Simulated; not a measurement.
# AlPO₄ seen along its three axes

AlPO₄, trigonal, space group P3₁21 (No. 152); a = 4.979 Å and c = 11.022 Å. The picture shows the structure after relaxing cell and atoms with PBEsol.

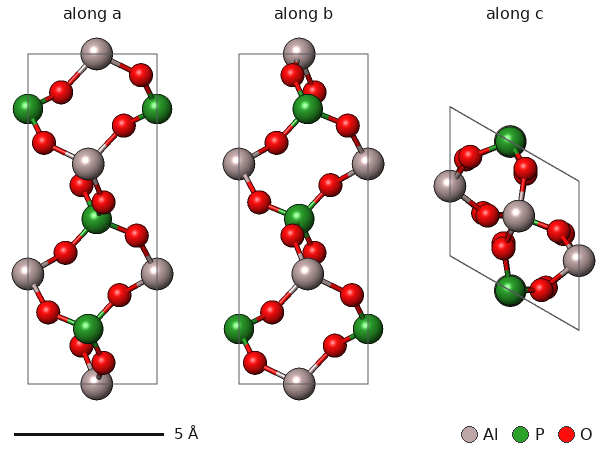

Down c the outline of the cell is a rhombus with angles of 60° and 120°, 4.98 Å on a side. The other two views show the cell's height c = 11.02 Å.

Atoms that lie behind one another merge in such a view: the 23 balls drawn show at 21 places down a, 21 places down b and 17 places down c.

The structure is taken as given: this run doesn't tell whether it is the form that the compound takes at room conditions.

Run time: 23 s on 4 threads of Intel Xeon 6975P-C (Granite Rapids), shared host (cell relaxation, PBEsol, AlPO4, 18 atoms, k-mesh 7×7×3, cutoff 420 eV).
